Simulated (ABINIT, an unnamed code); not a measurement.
# Excitons of AgBr (Fm-3m) on ever denser meshes, part 2 of 3

How far does the k mesh set the exciton binding of AgBr (Fm-3m)?

ABINIT 10.8.3 and the unnamed code; PBE and many-body steps on it, plane waves. Known limits of the many-body steps: not at the basis limit; d shell near the gap, gap tends to lie low; no spin-orbit coupling; coarse k mesh; bindings not settled in the k mesh.

So far. Step 4 (Self-energy, 4×4×4 mesh, 104 bands, screening to 149.7 …): The gap on the mesh goes from 0.67 eV to 1.59 eV, a correction of +0.92 eV. Step 5 (Excitons): The lowest state lies at 3.116 eV, 0.405 eV under the direct gap.

The database entry behind the starting cell differs from later determinations by our own check (about 0.6 % short of the room-temperature cell), so it need not match the best structure at ambient conditions.

## (6) Triplet (no exchange term)

Level of this step: Bethe-Salpeter equation on PBE with a scissors shift, plane waves, norm-conserving pseudopotentials (ABINIT).

run.abi reads:

```
acell 3*1.0 Angstrom
rprim 
  -0.000000000000 2.870150000000 2.870150000000
  2.870150000000 0.000000000000 2.870150000000
  2.870150000000 2.870150000000 0.000000000000
ntypat 2
znucl 47 35
natom 2
typat 1 2
xred 
  0.000000000000 0.000000000000 0.000000000000
  0.500000000000 0.500000000000 0.500000000000
pp_dirpath "pseudos"
pseudos "Ag.upf, Br.upf"
ecut 37
ngkpt 4 4 4
nshiftk 1
shiftk 0 0 0
kptopt 1
chksymbreak 0
istwfk *1
occopt 1
irdwfk 1
optdriver 99
bs_calctype 1
mbpt_sciss 0.917 eV
bs_loband 6
nband 15
bs_exchange_term 0
bs_coulomb_term 11
bs_coupling 0
bs_algorithm 1
bs_freq_mesh 0 8 0.05 eV
zcut 0.15 eV
ecuteps 4
ecutwfn 18.5
inclvkb 2
irdscr 1
indata_prefix "in"
outdata_prefix "out"
tmpdata_prefix "tmp"
```

Command:

```
> OMP_NUM_THREADS=1 mpirun -n 8 abinit run.abi > log
```

Numbers of over 12 decimals in the logs are rounded to 6 here.

What it wrote:

```text
.Version 10.8.3 of ABINIT. v10.8.2 released Aug 2026.

 Symmetries : space group Fm -3 m (#225); Bravais cF (face-center cubic)
[... echo of the input left out ...]
== DATASET  1 ==================================================================
-   mpi_nproc: 8, omp_nthreads: 1 (-1 if OMP is not activated)

--- !DatasetInfo
iteration_state: {dtset: 1, }
dimensions: {natom: 2, nkpt: 8, mband: 15, nsppol: 1, nspinor: 1, nspden: 1, mpw: 1243, }
cutoff_energies: {ecut:  18.5, pawecutdg:  -1.0, }
electrons: {nelect:   2.60000000E+01, charge:   0.00000000E+00, occopt:   1.00000000E+00, tsmear:   1.00000000E-02, }

 Exciton: Calculation of dielectric properties by solving the Bethe-Salpeter equation
 in frequency domain and reciprocal space on a transitions basis set.
 Based on a program developed by L. Reining, V. Olevano, F. Sottile,
 S. Albrecht, and G. Onida. Incorporated in ABINIT by M. Giantomassi.

.Using double precision arithmetic ; gwpc =  8

[... cell and pseudopotentials left out ...]
--------------------------------------------------------------------------------

 ==== K-mesh for the wavefunctions ====
 Number of points in the irreducible wedge :     8
[... list of points left out ...]
 Together with 48 symmetry operations and time-reversal symmetry
 yields    64 points in the full Brillouin Zone.

 ==== Q-mesh for the screening function ====
 Number of points in the irreducible wedge :     8
[... list of points left out ...]
 Together with 48 symmetry operations and time-reversal symmetry
 yields    64 points in the full Brillouin Zone.

 vcoul_init : cutoff-mode = AUXILIARY_FUNCTION
 q-points for optical limit:   1
     1)      0.000010    0.000020    0.000030
 setmesh: FFT mesh size selected  =    24x   24x   24
[...]
q = (  0.863224  0.863224  0.000000) [r.l.u.]
 Number of electrons calculated from density =   25.9700; Expected =   26.0000
 average of density, n =  0.081382
 r_s =    1.4315
 omega_plasma =   27.5183 [eV]

. Writing resonant excitonic Hamiltonian on file out_BSR; file size=   0.01 [Gb].
 Direct diagonalization of the resonant excitonic Hamiltonian, Matrix size= 1024
. Using LAPACK sequential version.
 Excitonic eigenvalues in eV up to n=   32
   3.09758   3.09796   3.09806   3.78956   3.79837   3.91320   3.91904   3.91926
   4.03090   4.04285   4.04448   4.09663   4.09904   4.14845   4.15860   4.15864
   4.16514   4.16559   4.16586   4.18824   4.18902   4.18907   4.19678   4.19685
   4.25182   4.25243   4.26781   4.27109   4.27119   4.27460   4.28205   4.28210

 First excitonic eigenvalue=    3.10 [eV]
 Last  excitonic eigenvalue=   13.24 [eV]

 GW  direct gap       3.52  0.00 [eV]
 EXC direct gap       3.10  0.00 [eV]
 EXC binding energy   0.42  0.00 [eV]

 Excitonic eigenvalues up to the GW energy gap [eV]
  1 (  3.10  0.00)
  2 (  3.10  0.00)
  3 (  3.10  0.00)

 Macroscopic dielectric function:
 omega [eV] <KS_RPA_nlf>  <GW_RPA_nlf>  <BSE>
   0.0000   5.8389   0.0000   4.9871   0.0000   5.6662   0.0000
   0.0500   5.8397   0.0045   4.9875   0.0023   5.6668   0.0038
   0.1000   5.8419   0.0090   4.9886   0.0046   5.6687   0.0076
[...]
0.4000   5.8873   0.0371   5.0117   0.0187   5.7068   0.0310
   0.4500   5.9004   0.0420   5.0183   0.0211   5.7178   0.0351

 Writing KS-RPA macroscopic dielectric function without local fields to file: out_RPA_NLF_MDF
 Writing GW-RPA macroscopic dielectric function without local fields to file: out_GW_NLF_MDF
 Writing EXC Macroscopic dielectric function to file: out_EXC_MDF

== END DATASET(S) ==============================================================
================================================================================

 -outvars: echo values of variables after computation  --------
           etotal      0.0000000000E+00
            nband          15
             nkpt           8
          spgroup         225
 [... the other variables as echoed above ...]

 Calculation completed.
```

The lowest triplet lies at 3.098 eV; without spin-orbit coupling triplets are dark, so no spectrum is read.

## (7) Beyond Tamm-Dancoff

run.abi: that of step 6 with these lines changed.

```diff
@@ -28,5 +28,5 @@
 nband 15
-bs_exchange_term 0
+bs_exchange_term 1
 bs_coulomb_term 11
-bs_coupling 0
+bs_coupling 1
 bs_algorithm 1
```

What it wrote:

```text
.Version 10.8.3 of ABINIT. v10.8.2 released Aug 2026.

 Symmetries : space group Fm -3 m (#225); Bravais cF (face-center cubic)
[... echo of the input left out ...]
== DATASET  1 ==================================================================
-   mpi_nproc: 8, omp_nthreads: 1 (-1 if OMP is not activated)

--- !DatasetInfo
iteration_state: {dtset: 1, }
dimensions: {natom: 2, nkpt: 8, mband: 15, nsppol: 1, nspinor: 1, nspden: 1, mpw: 1243, }
cutoff_energies: {ecut:  18.5, pawecutdg:  -1.0, }
electrons: {nelect:   2.60000000E+01, charge:   0.00000000E+00, occopt:   1.00000000E+00, tsmear:   1.00000000E-02, }

 Exciton: Calculation of dielectric properties by solving the Bethe-Salpeter equation
 in frequency domain and reciprocal space on a transitions basis set.
 Based on a program developed by L. Reining, V. Olevano, F. Sottile,
 S. Albrecht, and G. Onida. Incorporated in ABINIT by M. Giantomassi.

.Using double precision arithmetic ; gwpc =  8

[... cell and pseudopotentials left out ...]
--------------------------------------------------------------------------------

 ==== K-mesh for the wavefunctions ====
 Number of points in the irreducible wedge :     8
[... list of points left out ...]
 Together with 48 symmetry operations and time-reversal symmetry
 yields    64 points in the full Brillouin Zone.

 ==== Q-mesh for the screening function ====
 Number of points in the irreducible wedge :     8
[... list of points left out ...]
 Together with 48 symmetry operations and time-reversal symmetry
 yields    64 points in the full Brillouin Zone.

 vcoul_init : cutoff-mode = AUXILIARY_FUNCTION
 q-points for optical limit:   1
     1)      0.000010    0.000020    0.000030
 setmesh: FFT mesh size selected  =    24x   24x   24
[...]
q = (  0.996765  0.000000  0.000000) [r.l.u.]
 q = (  0.000000  0.996765  0.000000) [r.l.u.]
 q = (  0.000000  0.000000  0.996765) [r.l.u.]
 q = (  0.000000  0.863224  0.863224) [r.l.u.]
 q = (  0.863224  0.000000  0.863224) [r.l.u.]
 q = (  0.863224  0.863224  0.000000) [r.l.u.]
 Number of electrons calculated from density =   25.9700; Expected =   26.0000
 average of density, n =  0.081382
 r_s =    1.4315
 omega_plasma =   27.5183 [eV]

. Writing resonant excitonic Hamiltonian on file out_BSR; file size=   0.01 [Gb].
. Writing coupling excitonic Hamiltonian on file out_BSC; file size=   0.01 [Gb].
. Direct diagonalization of the full excitonic Hamiltonian, Matrix size= 2048
. Using LAPACK sequential version to solve FHv = ev with H positive definite.
 First excitonic eigenvalue:    3.12 [eV].
 Last  excitonic eigenvalue:   13.28 [eV].

 GW  direct gap       3.52  0.00 [eV]
 EXC direct gap       3.12  0.00 [eV]
 EXC binding energy   0.41  0.00 [eV]

 Excitonic eigenvalues up to the GW energy gap [eV]
*** (  3.12  0.00)
*** (  3.12  0.00)
*** (  3.12  0.00)

 Macroscopic dielectric function:
 omega [eV] <KS_RPA_nlf>  <GW_RPA_nlf>  <BSE>
   0.0000   5.8389   0.0000   4.9871   0.0000   5.4919   0.0000
   0.0500   5.8397   0.0045   4.9875   0.0023   5.4925   0.0036
   0.1000   5.8419   0.0090   4.9886   0.0046   5.4943   0.0071
[...]
0.4000   5.8873   0.0371   5.0117   0.0187   5.5301   0.0291
   0.4500   5.9004   0.0420   5.0183   0.0211   5.5404   0.0329

 Writing KS-RPA macroscopic dielectric function without local fields to file: out_RPA_NLF_MDF
 Writing GW-RPA macroscopic dielectric function without local fields to file: out_GW_NLF_MDF
 Writing EXC Macroscopic dielectric function to file: out_EXC_MDF

== END DATASET(S) ==============================================================
================================================================================

 -outvars: echo values of variables after computation  --------
           etotal      0.0000000000E+00
            nband          15
             nkpt           8
          spgroup         225
 [... the other variables as echoed above ...]

 Calculation completed.
```

This step gave:

| Property | Result |
| --- | --- |
| direct gap of the transition levels | 3.521 eV |
| transitions in the window | 1024 |
| lowest state | 3.12 eV |
| binding of the lowest state below the direct gap | 0.4009 eV |
| Coulomb term of one mesh cell | 0.4143 eV |

The binding is 0.97 times the screened Coulomb term of one mesh cell (0.41 eV), so it is not shown settled.

The lowest state lies at 3.120 eV, 0.401 eV under the direct gap.

## (8) Dielectric constant by perturbation theory

This step: unnamed code; DFT, PBE, linear response to an electric field, plane waves, PAW.

ε∞ sets how strongly the crystal screens. Perturbation theory gives it with local fields and without a sum over empty bands.

input.yaml reads:

```yaml
crystal:
  lattice:
    - [0.0, 2.87015, 2.87015]
    - [2.87015, 0.0, 2.87015]
    - [2.87015, 2.87015, 0.0]
  atoms:
    - { symbol: Ag, position: [0.0, 0.0, 0.0] }
    - { symbol: Br, position: [0.5, 0.5, 0.5] }
kpoints:
  mp_grid: { grid: [6, 6, 6] }
hamiltonian:
  xc: pbe
scf:
  occupations: { method: fixed }
dielectric: {}
```

Command:

```
> dft run input.yaml --threads 8 --pin off --max-ram 18432MiB --backend cpu --events-out ev --progress --plain --runs-dir out
```

What it wrote:

```text
Engine: dft, x86_64-unknown-linux-gnu
Pseudopotentials: kind: paw
Pseudopotential: Ag, paw, valence charge 19, recommended cutoff 420 eV (normal), Ag.paw
Pseudopotential: Br, paw, valence charge 7, recommended cutoff 420 eV (normal), Br.paw
Functional definition: PBE
  parameter kappa = 0.804
  parameter beta = 0.066725
  exchange = pbe_x(kappa = kappa, mu = beta*pi^2/3)
  correlation = pbe_c(beta = beta)
[...]
site 0:
         1.51991   -0.00000   -0.00000
         0.00000    1.51991   -0.00000
         0.00000   -0.00000    1.51991
    site 1:
        -1.51991    0.00000    0.00000
        -0.00000   -1.51991    0.00000
        -0.00000    0.00000   -1.51991
  Z* charge neutrality: 1.822e-4 e pre-enforcement
  solved inside a basis spanned on kpoints, on 6×6×6 k-points, its susceptibility summed on 10×10×10: ε∞ is read to err by 1.6e-2, Z* by 2.0e-2 e (field_mesh: kpoints solves on kpoints); Z* is corrected for what the basis lacks
[key lines of the parts left out:]
SCF converged after 7 iterations
Free energy (F): -10374.347594 eV
Fermi energy:    8.208834 eV
```

Wall time 4.7 s (8 threads); peak memory 0.5 GiB.

The field response gives a mean ε∞ of 6.13, which the model screening below takes as its input.

## (9) Model screening

This step: ABINIT 10.8.3; Bethe-Salpeter equation on PBE with a scissors shift, plane waves, norm-conserving pseudopotentials.

run.abi: that of step 7 with these lines changed.

```diff
@@ -29,6 +29,6 @@
 bs_exchange_term 1
-bs_coulomb_term 11
-bs_coupling 1
-bs_algorithm 1
-bs_freq_mesh 0 8 0.05 eV
+bs_coulomb_term 21
+bs_coupling 0
+bs_algorithm 2
+bs_freq_mesh 0 10 0.1 eV
 zcut 0.15 eV
@@ -37,3 +37,6 @@
 inclvkb 2
-irdscr 1
+mdf_epsinf 6.13
+irdden 1
+bs_haydock_niter 300
+bs_haydock_tol -0.02 0
 indata_prefix "in"
```

Command:

```
> OMP_NUM_THREADS=1 mpirun -n 8 abinit run.abi > log
```

What it wrote:

```text
.Version 10.8.3 of ABINIT. v10.8.2 released Aug 2026.

 Symmetries : space group Fm -3 m (#225); Bravais cF (face-center cubic)
[... echo of the input left out ...]
== DATASET  1 ==================================================================
-   mpi_nproc: 8, omp_nthreads: 1 (-1 if OMP is not activated)

--- !DatasetInfo
iteration_state: {dtset: 1, }
dimensions: {natom: 2, nkpt: 8, mband: 15, nsppol: 1, nspinor: 1, nspden: 1, mpw: 1243, }
cutoff_energies: {ecut:  18.5, pawecutdg:  -1.0, }
[...]
0.1000   5.8419   0.0090   4.9886   0.0046   5.5519   0.0072
   0.2000   5.8509   0.0182   4.9932   0.0092   5.5590   0.0144
[...]
0.8000   6.0408   0.0810   5.0878   0.0391   5.7083   0.0627
   0.9000   6.0985   0.0941   5.1156   0.0448   5.7530   0.0723

== END DATASET(S) ==============================================================
================================================================================

 -outvars: echo values of variables after computation  --------
           etotal      0.0000000000E+00
            nband          15
             nkpt           8
          spgroup         225
 [... the other variables as echoed above ...]

 Calculation completed.
```

Numbers from this step:

```
direct gap of the transition levels : 3.521 eV
transitions in the window           : 1024
Coulomb term of one mesh cell       : 0.4613 eV
```

## (10) Empty states on the mesh, 6×6×6 mesh, 27 bands

This step: DFT, PBE, plane waves, norm-conserving pseudopotentials.

run.abi reads:

```
acell 3*1.0 Angstrom
rprim 
  -0.000000000000 2.870150000000 2.870150000000
  2.870150000000 0.000000000000 2.870150000000
  2.870150000000 2.870150000000 0.000000000000
ntypat 2
znucl 47 35
natom 2
typat 1 2
xred 
  0.000000000000 0.000000000000 0.000000000000
  0.500000000000 0.500000000000 0.500000000000
pp_dirpath "pseudos"
pseudos "Ag.upf, Br.upf"
ecut 37
ngkpt 6 6 6
nshiftk 1
shiftk 0.11 0.21 0.31
kptopt 3
chksymbreak 0
iscf -2
irdden 1
istwfk *1
nband 27
nbdbuf 4
tolwfr 1e-09
nstep 60
prtvol 0
indata_prefix "in"
outdata_prefix "out"
tmpdata_prefix "tmp"
```

What it wrote:

```text
.Version 10.8.3 of ABINIT. v10.8.2 released Aug 2026.

 Symmetries : space group Fm -3 m (#225); Bravais cF (face-center cubic)
[... echo of the input left out ...]
== DATASET  1 ==================================================================
-   mpi_nproc: 8, omp_nthreads: 1 (-1 if OMP is not activated)

--- !DatasetInfo
iteration_state: {dtset: 1, }
dimensions: {natom: 2, nkpt: 216, mband: 27, nsppol: 1, nspinor: 1, nspden: 1, mpw: 3463, }
cutoff_energies: {ecut:  37.0, pawecutdg:  -1.0, }
[...]
0.07741    0.07761    0.10793    0.10960    0.11280    0.20981    0.53566    0.54191
   0.54454    0.59374    0.59930    0.61285    0.61998    0.66377    0.67875    0.82870
   1.08818    1.09367    1.09624
 prteigrs : prtvol=0 or 1, do not print more k-points.

== END DATASET(S) ==============================================================
================================================================================

 -outvars: echo values of variables after computation  --------
            nband          27
             nkpt         216
          spgroup         225
 [... the other variables as echoed above ...]

 Calculation completed.
```

This step gave:

| Quantity | Value |
| --- | --- |
| gap | 0.8215 eV |
| k of the valence top | -0.4817, -0.465, -0.4483 |
| k of the conduction bottom | 0.0183, 0.035, 0.0517 |
| least direct gap | 2.640 eV |
| k points computed | 216 |
| lowest point of the top converged band, above the valence top | 13.58 eV |

On this mesh the gap is 0.822 eV.

## (11) Denser, shifted k mesh (6×6×6)

This step: Bethe-Salpeter equation on PBE with a scissors shift, plane waves, norm-conserving pseudopotentials.

run.abi: that of step 10 with these lines changed.

```diff
@@ -20,10 +20,23 @@
 chksymbreak 0
-iscf -2
+istwfk *1
+occopt 1
+irdwfk 1
+optdriver 99
+bs_calctype 1
+mbpt_sciss 0.917 eV
+bs_loband 6
+nband 15
+bs_exchange_term 1
+bs_coulomb_term 21
+bs_coupling 0
+bs_algorithm 2
+bs_freq_mesh 0 10 0.1 eV
+zcut 0.15 eV
+ecuteps 3
+ecutwfn 18.5
+inclvkb 2
+mdf_epsinf 6.13
 irdden 1
-istwfk *1
-nband 27
-nbdbuf 4
-tolwfr 1e-09
-nstep 60
-prtvol 0
+bs_haydock_niter 300
+bs_haydock_tol -0.02 0
 indata_prefix "in"
```

What it wrote:

```text
.Version 10.8.3 of ABINIT. v10.8.2 released Aug 2026.

 Symmetries : space group Fm -3 m (#225); Bravais cF (face-center cubic)
[... echo of the input left out ...]
== DATASET  1 ==================================================================
-   mpi_nproc: 8, omp_nthreads: 1 (-1 if OMP is not activated)

--- !DatasetInfo
iteration_state: {dtset: 1, }
dimensions: {natom: 2, nkpt: 216, mband: 15, nsppol: 1, nspinor: 1, nspden: 1, mpw: 1243, }
cutoff_energies: {ecut:  18.5, pawecutdg:  -1.0, }
[...]
0.1000   5.0711   0.0060   4.4131   0.0033   4.9066   0.0051
   0.2000   5.0771   0.0121   4.4164   0.0066   4.9117   0.0102
[...]
0.8000   5.2026   0.0527   4.4840   0.0278   5.0166   0.0436
   0.9000   5.2401   0.0607   4.5038   0.0317   5.0476   0.0500

== END DATASET(S) ==============================================================
================================================================================

 -outvars: echo values of variables after computation  --------
           etotal      0.0000000000E+00
            nband          15
             nkpt         216
          spgroup         225
 [... the other variables as echoed above ...]

 Calculation completed.
```

Numbers from this step:

| Item | Value |
| --- | --- |
| direct gap of the transition levels | 3.557 eV |
| transitions in the window | 3456 |
| Coulomb term of one mesh cell | 0.3075 eV |

Mean over the three Cartesian directions of q; broadening 0.15 eV; transition window only. Limits: finite bands, cutoff and mesh; d shell near the gap, gap tends to lie low; no spin-orbit coupling; exciton not shown settled in the k mesh. The ε₂ by photon energy; read off at these points:

| photon energy (eV) | BSE | no electron-hole interaction | Kohn-Sham, no shift |
| --- | --- | --- | --- |
| 0.00 | 0 | 0 | 0 |
| 0.50 | 0.026 | 0.0168 | 0.0311 |
| 1.00 | 0.0565 | 0.0357 | 0.0690 |
| 1.50 | 0.0988 | 0.0598 | 0.127 |
| 2.00 | 0.169 | 0.0946 | 0.247 |
| 2.50 | 0.322 | 0.154 | 0.868 |
| 3.00 | 0.993 | 0.295 | 2.45 |
| 3.50 | 3.54 | 1.26 | 3.94 |
| 4.00 | 5.97 | 2.74 | 7.34 |
| 4.50 | 9.46 | 4.49 | 10.7 |
| 4.60 | 10.3 | 5.04 | 10.7 |
| 4.80 | 12.1 | 6.94 | 9.60 |
| 5.00 | 10.6 | 7.92 | 7.93 |
| 5.50 | 5.89 | 10.7 | 4.21 |
| 6.00 | 3.25 | 7.09 | 3.97 |
| 6.50 | 3.61 | 4.32 | 3.97 |
| 7.00 | 3.24 | 3.74 | 3.41 |
| 7.50 | 2.69 | 4.10 | 3.09 |
| 8.00 | 2.48 | 3.27 | 2.53 |
| 8.50 | 2.27 | 2.85 | 2.22 |
| 9.00 | 1.81 | 2.43 | 1.73 |
| 9.50 | 1.45 | 2.09 | 1.60 |
| 10.00 | 1.52 | 1.64 | 1.32 |

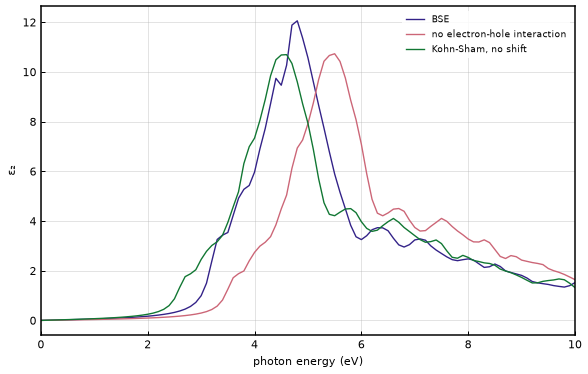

ε₂, plotted against photon energy.

## (12) Empty states on the mesh, 8×8×8 mesh, 27 bands

This step: DFT, PBE, plane waves, norm-conserving pseudopotentials.

run.abi reads:

```
acell 3*1.0 Angstrom
rprim 
  -0.000000000000 2.870150000000 2.870150000000
  2.870150000000 0.000000000000 2.870150000000
  2.870150000000 2.870150000000 0.000000000000
ntypat 2
znucl 47 35
natom 2
typat 1 2
xred 
  0.000000000000 0.000000000000 0.000000000000
  0.500000000000 0.500000000000 0.500000000000
pp_dirpath "pseudos"
pseudos "Ag.upf, Br.upf"
ecut 37
ngkpt 8 8 8
nshiftk 1
shiftk 0.11 0.21 0.31
kptopt 3
chksymbreak 0
iscf -2
irdden 1
istwfk *1
nband 27
nbdbuf 4
tolwfr 1e-09
nstep 60
prtvol 0
indata_prefix "in"
outdata_prefix "out"
tmpdata_prefix "tmp"
```

What it wrote:

```text
.Version 10.8.3 of ABINIT. v10.8.2 released Aug 2026.

 Symmetries : space group Fm -3 m (#225); Bravais cF (face-center cubic)
[... echo of the input left out ...]
== DATASET  1 ==================================================================
-   mpi_nproc: 8, omp_nthreads: 1 (-1 if OMP is not activated)

--- !DatasetInfo
iteration_state: {dtset: 1, }
dimensions: {natom: 2, nkpt: 512, mband: 27, nsppol: 1, nspinor: 1, nspden: 1, mpw: 3475, }
cutoff_energies: {ecut:  37.0, pawecutdg:  -1.0, }
[...]
0.07738    0.07750    0.10842    0.10940    0.11130    0.20767    0.53928    0.54325
   0.54471    0.59620    0.60110    0.61330    0.61732    0.66169    0.67153    0.82634
   1.09413    1.09724    1.09877
 prteigrs : prtvol=0 or 1, do not print more k-points.

== END DATASET(S) ==============================================================
================================================================================

 -outvars: echo values of variables after computation  --------
            nband          27
             nkpt         512
          spgroup         225
 [... the other variables as echoed above ...]

 Calculation completed.
```

Numbers from this step:

- gap: 0.7573 eV
- k of the valence top: -0.4862, -0.4737, -0.4612
- k of the conduction bottom: 0.0138, 0.0263, 0.0388
- least direct gap: 2.622 eV
- k points computed: 512
- lowest point of the top converged band, above the valence top: 13.38 eV

On this mesh the gap is 0.757 eV.

(Continued in part 3 of 3.)

[Paths, hosts, dates, memory and timing lines, banners, echoed tables and standing remarks are left out of the program output.]

[Logs are printed without paths, hosts, clocks, repeated set-up lines and the standing remarks that a program may print on its own settings, such as how far it seeks lower states.]

[Runs of the session that timed out or met a known fault of the program may be left out.]

[Hosts, paths, dates, database ids (printed as entryN), source tags and the programs' standing remarks are cut or masked in the printed files.]

[G0W0 gaps are taken among the corrected bands and points alone; a level outside them can change the order at an edge.]

[Where the unnamed code stands beside ABINIT at settings called matched, ABINIT's density can come from a denser mesh and the files from another edition; pairs whose starting gaps differed by over 0.03 eV were left out, so agreement reads better than it is.]
